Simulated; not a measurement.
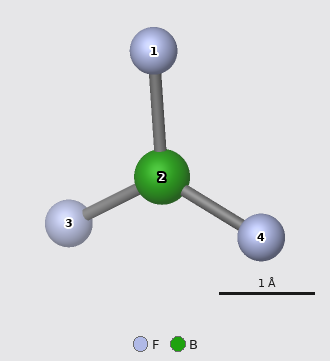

The starting structure (ball-and-stick view, seen at a tilt; atoms are numbered from 1 in the order of the input). Bond lengths as drawn: B–F 1.29 to 1.37 Å.

# Run report: BF$_{3}$, geometry relaxation

BF$_{3}$, computed with RKS PBE0-D4/def2-TZVP.

Figures and captions count atoms from 1; the log counts them from 0 in places.

### Output
```
Functional definition: PBE0
  name "PBE0"
  cite "Adamo & Barone, J. Chem. Phys. 110, 6158 (1999) doi:10.1063/1.478522"
  cite "Perdew, Burke & Ernzerhof, Phys. Rev. Lett. 77, 3865 (1996) doi:10.1103/PhysRevLett.77.3865"
  parent pbe
  parameter a = 0.25
  parameter kappa = 0.804
  parameter beta = 0.06672455060314922
  exchange = (1 - a)*pbe_x(kappa = kappa, mu = beta*pi^2/3) + a*exact_x
  correlation = pbe_c(beta = beta)
637 factors; their error is unknown
mean field evaluation 1: about -8824.4108 eV, gradient 4.5e1 eV
mean field evaluation 2: about -8822.3006 eV, gradient 6.1e1 eV
mean field evaluation 4: about -8826.9458 eV, gradient 1.1e0 eV
mean field evaluation 8: about -8826.9859 eV, gradient 1.1e-2 eV
mean field -8826.98590614 eV, -324.3857489046 hartree, gradient 1.9e-5 eV, S^2 0.000000; 0 other end points of the search recorded, 0 dependent functions left out
the calculation of the forces begins
reference -8826.98592955 eV, -324.3857497649 hartree; 16, 16 occupied and 108, 108 virtual orbitals, 637 factors
relax step   1: F+E_penalty+E_count = -8827.01886619 eV  Δ(F+E_penalty+E_count) = +0.000e0 eV  max|allowed force component| = 3.220e0 eV/Å  Δτ_max = 0.0000 Å  (23 SCF iters, accepted)
these checks for a lower state are left out or cut short: starts, cluster_reference, orbital_swaps, neighbouring_geometries, increment
637 factors; their error is unknown
mean field evaluation 16: about -8827.0126 eV, gradient 1.8e-2 eV
mean field -8827.05077536 eV, -324.3881328045 hartree, gradient 1.2e-5 eV, S^2 0.000000; 0 other end points of the search recorded, 0 dependent functions left out
the calculation of the forces begins
reference -8827.05079867 eV, -324.3881336612 hartree; 16, 16 occupied and 108, 108 virtual orbitals, 637 factors
relax step   2: F+E_penalty+E_count = -8827.08373996 eV  Δ(F+E_penalty+E_count) = -6.487e-2 eV  max|allowed force component| = 1.944e0 eV/Å  Δτ_max = 0.0196 Å  (26 SCF iters, accepted)
these checks for a lower state are left out or cut short: starts, cluster_reference, orbital_swaps, neighbouring_geometries, increment
637 factors; their error is unknown
mean field -8827.09215352 eV, -324.3896534241 hartree, gradient 9.3e-6 eV, S^2 0.000000; 0 other end points of the search recorded, 0 dependent functions left out
the calculation of the forces begins
reference -8827.09217679 eV, -324.3896542792 hartree; 16, 16 occupied and 108, 108 virtual orbitals, 637 factors
relax step   3: F+E_penalty+E_count = -8827.12513065 eV  Δ(F+E_penalty+E_count) = -4.139e-2 eV  max|allowed force component| = 1.057e-1 eV/Å  Δτ_max = 0.0343 Å  (26 SCF iters, accepted)
these checks for a lower state are left out or cut short: starts, cluster_reference, orbital_swaps, neighbouring_geometries, increment
637 factors; their error is unknown
mean field evaluation 32: about -8827.0924 eV, gradient 2.0e-5 eV
mean field -8827.09240389 eV, -324.3896626247 hartree, gradient 1.3e-5 eV, S^2 0.000000; 0 other end points of the search recorded, 0 dependent functions left out
the calculation of the forces begins
reference -8827.09242714 eV, -324.3896634794 hartree; 16, 16 occupied and 108, 108 virtual orbitals, 637 factors
relax step   4: F+E_penalty+E_count = -8827.12537551 eV  Δ(F+E_penalty+E_count) = -2.449e-4 eV  max|allowed force component| = 1.778e-3 eV/Å  Δτ_max = 0.0020 Å  (28 SCF iters, accepted)
```

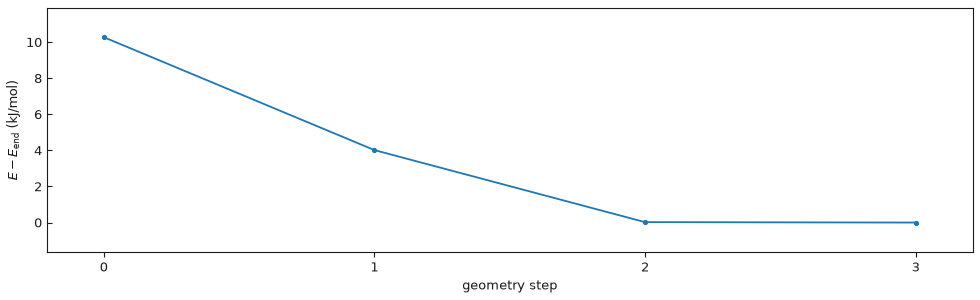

Progress of the relaxation, step by step (the first geometry is step 0 here and step 1 in the log).

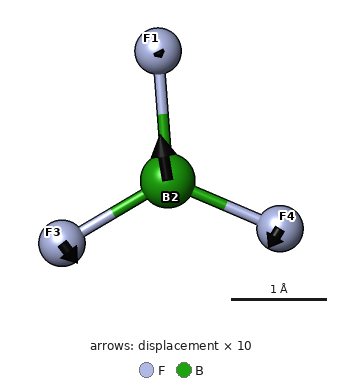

The starting structure with the displacements as black arrows, magnified 10 times (ball-and-stick view, seen on its broad side). The two geometries are laid on each other by the best rigid fit. The largest move after the best rigid fit is that of B2, 0.050 Å. Largest moves by element: B 0.050 Å, F 0.027 Å. Among the contacts that change: F1–B2 1.369 → 1.311 Å, B2–F3 1.294 → 1.311 Å. Among the angles that change: F3–B2–F4 126.2° → 120.0°, F1–B2–F3 116.4° → 120.0°, F1–B2–F4 117.4° → 120.0°. The energy falls by 10.3 kJ/mol in 3 geometry steps. Largest force component: 3.2 eV/Å at the start, 0.0018 eV/Å at the end. (Atoms are counted from 1 in the order of the input.)

```
637 factors; their error is unknown
mean field -8827.09240389 eV, -324.3896626247 hartree, gradient 2.5e-5 eV, S^2 0.000000; 1 other end points of the search recorded, 0 dependent functions left out
the calculation of the forces begins
reference -8827.09242714 eV, -324.3896634794 hartree; 16, 16 occupied and 108, 108 virtual orbitals, 637 factors
Total energy: -8827.12539877 eV, -324.3908751642 hartree
Atom 0 at     0.064746    -0.527735     0.610170 Å, force    -0.000206     0.000987    -0.000686 eV/Å
Atom 1 at    -0.004714     0.026039     1.796614 Å, force     0.000344    -0.001778     0.001399 eV/Å
Atom 2 at    -0.269274     1.305341     1.908662 Å, force     0.000198    -0.000844    -0.000202 eV/Å
Atom 3 at     0.190422    -0.699719     2.871065 Å, force    -0.000336     0.001636    -0.000511 eV/Å
Dipole moment:    -0.000018     0.000100    -0.000041 e Å
```

### Trajectory as extended XYZ (Å, eV, eV/Å), 4 frames, from step=1 to step=4
```
4
Properties=species:S:1:pos:R:3:forces:R:3 step=1 energy=-8827.01887
F     0.0649   -0.5279    0.6019   -0.0783   0.7078   1.6661
B    -0.0058    0.0431    1.8440    0.0831  -1.0570  -3.2201
F    -0.2716    1.3092    1.8816   -0.0970   0.5763   0.5172
F     0.1937   -0.7204    2.8590    0.0922  -0.2271   1.0368
4
Properties=species:S:1:pos:R:3:forces:R:3 step=2 energy=-8827.08374
F     0.0673   -0.5244    0.6106   -0.1122   0.3802   0.9428
B    -0.0142    0.0357    1.8279    0.2433  -0.6447  -1.9445
F    -0.2686    1.3111    1.8856   -0.0981   0.2668   0.4108
F     0.1967   -0.7185    2.8624   -0.0330  -0.0023   0.5909
4
Properties=species:S:1:pos:R:3:forces:R:3 step=3 energy=-8827.12513
F     0.0647   -0.5271    0.6120    0.0050  -0.0438  -0.1057
B    -0.0048    0.0262    1.7963    0.0020  -0.0026   0.0322
F    -0.2690    1.3039    1.9085   -0.0180   0.0868   0.0065
F     0.1902   -0.6990    2.8696    0.0111  -0.0404   0.0670
4
Properties=species:S:1:pos:R:3:forces:R:3 step=4 energy=-8827.12538
F     0.0647   -0.5277    0.6102   -0.0002   0.0010  -0.0007
B    -0.0047    0.0260    1.7966    0.0003  -0.0018   0.0014
F    -0.2693    1.3053    1.9087    0.0002  -0.0008  -0.0002
F     0.1904   -0.6997    2.8711   -0.0003   0.0016  -0.0005
```

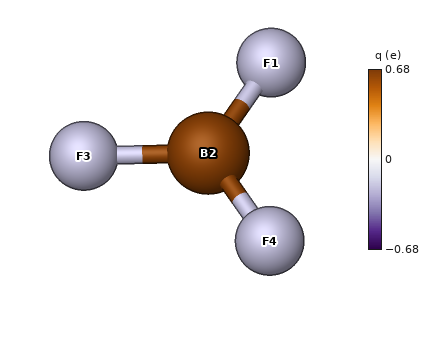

Mulliken charges, as the colour of each atom (ball-and-stick view, seen at an oblique angle; atoms are numbered from 1 in the order of the input; Mulliken charges depend strongly on the basis). By element: F −0.22 and B +0.65 e.

This output came from the following input.

### The input
```yaml
crystal:
  periodic: [false, false, false]
  atoms:
    - {symbol: F, position_ang: [0.064892, -0.527905, 0.601899]}
    - {symbol: B, position_ang: [-0.005813, 0.043076, 1.844036]}
    - {symbol: F, position_ang: [-0.271616, 1.309177, 1.881550]}
    - {symbol: F, position_ang: [0.193716, -0.720421, 2.859026]}
basis:
  gaussian: {orbitals: def2-TZVP}
hamiltonian: {xc: pbe0, dispersion: d4}
relax: {f_tol: 0.005, max_steps: 200}
```

Run as:
```bash
dft run in.yaml --threads 4 --pin off --events-out ev --progress --plain --max-ram 9574MiB
```

### Key numbers

| quantity | value |
| --- | --- |
| outcome | converged |
| total energy | −8827.1254 eV |
| mean-field energy | −8827.0924 eV |
| dispersion energy | −0.0330 eV |
| SCF solution under orbital rotations | stable |
| largest force (length of the vector) at the end | 0.002 eV/Å |
| dipole moment | 0.00 D |
| hardware | 4 threads of Arm Neoverse V2, 23 GiB of memory available, shared host |
| wall time | 3.1 s (CPU time 9.5 s) |
| peak memory | 0.47 GiB |
